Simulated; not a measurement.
LiCNO. A set of calculations on one system.

Space group R3m; not relaxed (largest force 0.3 eV/Å). The cell comes from a database of computed structures, not from a measurement.

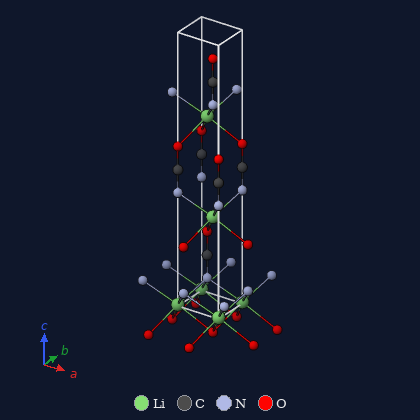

The conventional cell.

The calculation's input:

```
crystal:
  lattice:
    - [1.6439881806, 0.9491570186, 4.7620539288]
    - [-1.6439881806, 0.9491570186, 4.7620539288]
    - [0.0, -1.8983140372, 4.7620539288]
  atoms:
    - { symbol: Li, position: [0.005259, 0.005259, 0.005259] }
    - { symbol: C, position: [0.497462, 0.497462, 0.497462] }
    - { symbol: "N", position: [0.41396, 0.41396, 0.41396] }
    - { symbol: O, position: [0.583319, 0.583319, 0.583319] }
basis:
  ecutwfc: 420
  fft_grid_basis: typed
kpoints:
  mp_grid: { grid: [12, 12, 12] }
hamiltonian:
  xc: pbe
scf:
  occupations: { method: gaussian, width: 0.05 }
output:
  forces: true
  stress: true
  eigenvalues: true
  bader: true
  write_density: true
  volumetric_format: npy
  elf: true
```

Run with:

```sh
dft run input.yaml --threads 1 --pin off --max-ram 2560MiB --backend cpu --events-out ev --progress --plain --runs-dir out
```

The picture shows the conventional cell (a = 3.29 Å, b = 3.29 Å, c = 14.29 Å, α = 90.00°, β = 90.00°, γ = 120.00°).

Method: DFT PBE, scalar-relativistic, plane waves, PAW.

Core electrons are frozen (PAW), so the maps are meaningful between the atoms, not at the nuclei.

## 1. Bonding charge

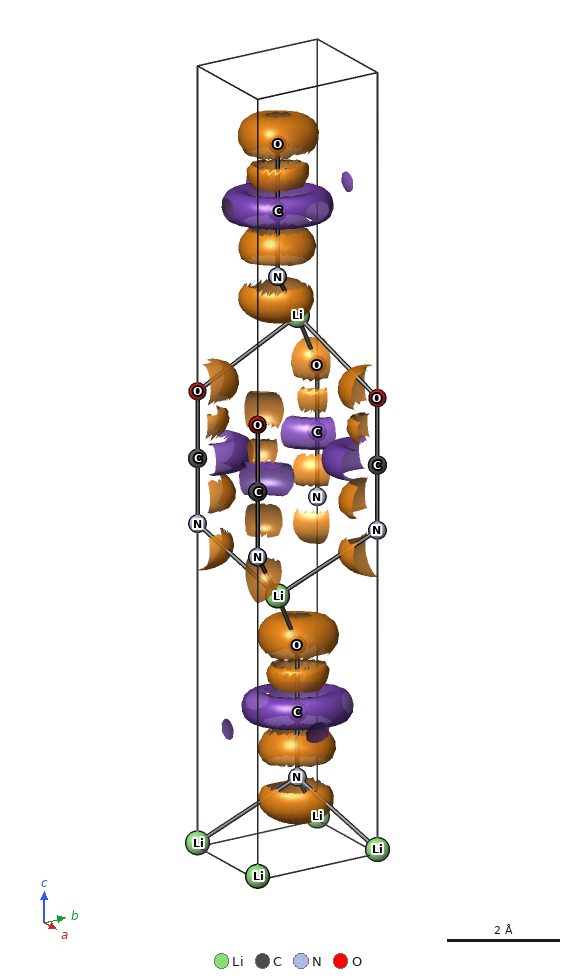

Deformation density (self-consistent density less superposed neutral spherical atoms): orange surfaces at +0.08 and purple ones at −0.08 e/Å³, in the conventional cell seen slightly off an axis (the regions close to the nuclei are left out). Cores are masked to 0.8 Å (Li), 0.6 Å (C), 0.6 Å (N) and 0.6 Å (O).

> Read the map: where is density gained and where lost?

C–N (1.19 Å): Δρ is +0.81 e/Å³ at the midpoint (inside or at the edge of a masked core, so read it with care).
- C–O (1.23 Å): Δρ is +0.61 e/Å³ at the midpoint (inside or at the edge of a masked core, so read it with care).
- Li–N (2.18 Å): Δρ is +0.04 e/Å³ at the midpoint.
- Li–O (2.28 Å): Δρ is +0.008 e/Å³ at the midpoint, so little or no bond charge builds up halfway.
- Over the whole cell, outside the masked cores, the largest gain lies in the shortest C–N contact, between the masked cores, and the largest loss lies at the edge of the masked core of C.
- The rearranged charge, half the integral of |Δρ|, is about 0.21 e an atom.
- Bader charges: Li +0.91, C +1.83, N −1.47 and O −1.27 e.

## 2. Change of volume

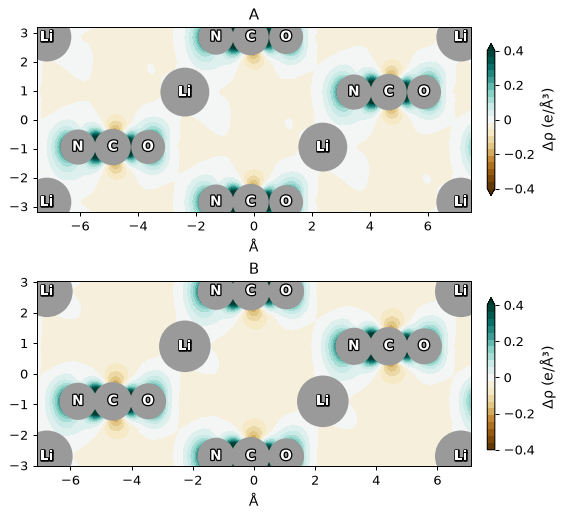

LiCNO: deformation density on the (110) plane of the conventional cell at two volumes, with the same fractional coordinates and one colour scale. Grey discs cover the cores.

> How do the two volumes compare, and how does the bonding charge respond?

A is the larger cell: B has 85 % of the volume of A. The pressure is 0 GPa in A and 28 GPa in B. Bader charges in A: Li +0.91, C +1.83, N −1.47 and O −1.27 e; in B: Li +0.90, C +2.06, N −1.61 and O −1.35 e. The rearranged charge is 0.21 e an atom in A and 0.23 e in B. The scaled cell isn't relaxed: forces reach 6.8 eV/Å.

## 3. Holes and electrons

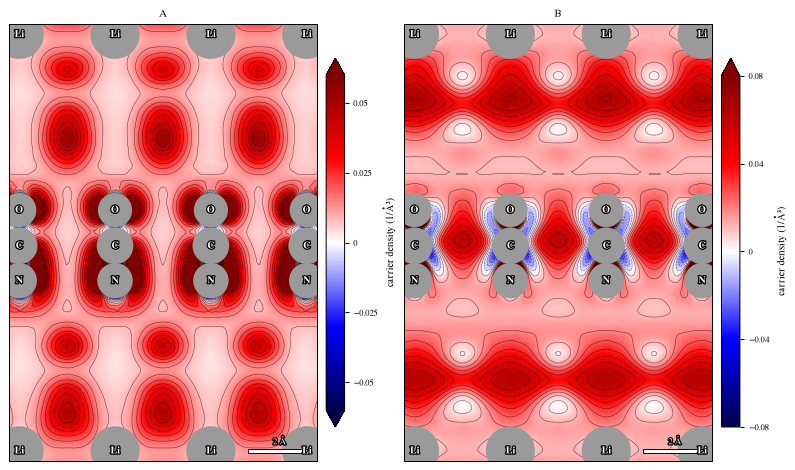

LiCNO, doped once with holes and once with electrons (0.1 e in the calculation's cell of 4 atoms, uniform background, atoms fixed). Each panel shows the carrier's density (positive where it sits) on the (100) plane of the conventional cell; grey discs cover the cores. Cores are masked to 0.8 Å (Li), 0.6 Å (C), 0.6 Å (N) and 0.6 Å (O).

> Which panel shows the hole and which the electron?

A is the hole: outside the cores it is densest at the edge of the masked cores of N and O; it divides as N about 50 %, O about 35 %, C about 10 % and Li little. B is the electron: outside the cores it is densest in the shortest C–N contact, between the masked cores; it divides as O about 50 %, N about 40 %, C little and Li little. Shares are sums over atomic cells sized by the Bader volumes, which fill 10 % (Li), 15 % (C), 40 % (N) and 40 % (O) of the cell, so only an excess over these marks a preference; they are shares of the net change, screening included, and the band-edge orbitals themselves can be more concentrated.

## 4. Putting it together

The two pressures give a mean stiffness −ΔP/Δln V of about 172 GPa over this range, with the atoms held at their fractional positions.

Run times: 42 s (base cell), 39 s (scaled cell), 40 s (hole) and 38 s (electron), on 1 thread of Intel(R) Xeon(R) Platinum 8375C CPU @ 2.90GHz (Ice Lake), on a shared host.
